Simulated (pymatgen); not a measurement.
# Simulated X-ray powder pattern of Se

Se is trigonal, space group P3₁21 (No. 152). What is shown is a simulation from the crystal structure: Cu Kα₁ radiation (1.5406 Å), from 5° to 45°, kinematic theory, the atoms at rest. Lines under 1 % of the strongest are left out.

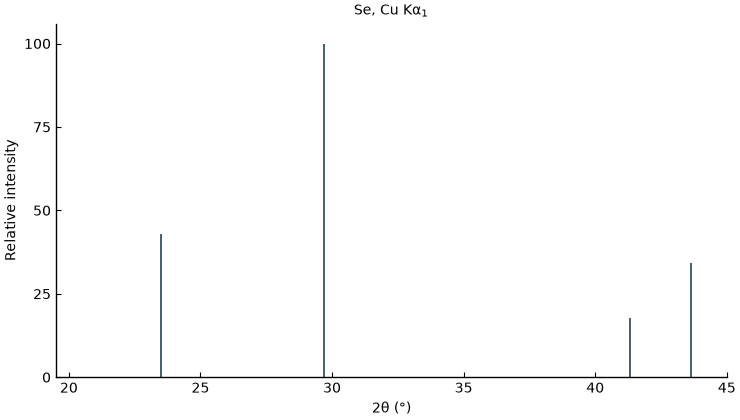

**Which spacing of lattice planes gives the strongest line?** d = λ / (2 sin θ) = 1.5406 / (2 × sin 14.850°) = 3.006 Å; the planes are (101).

**Where would the line at 43.65° stand with Mo Kα radiation (0.71073 Å)?** The spacing stays at 2.072 Å, so sin θ = 0.71073 / (2 × 2.072) = 0.1715 and 2θ = 19.8°.

**(100) stands at 23.51° and (101) at 29.70°. What are a and c of this trigonal cell?** (100) gives a = d√(4(h² + hk + k²)/3) = 3.781 × 1.155 = 4.37 Å. With it (101), at d = 3.006 Å, leaves l²/c² = 1/d² − 4(h² + hk + k²)/(3a²) = 0.0408 Å⁻², so c = 4.95 Å.

Run time: 2.4 s on 1 thread of Arm Neoverse N1, shared host (pymatgen, X-ray powder pattern, Se).
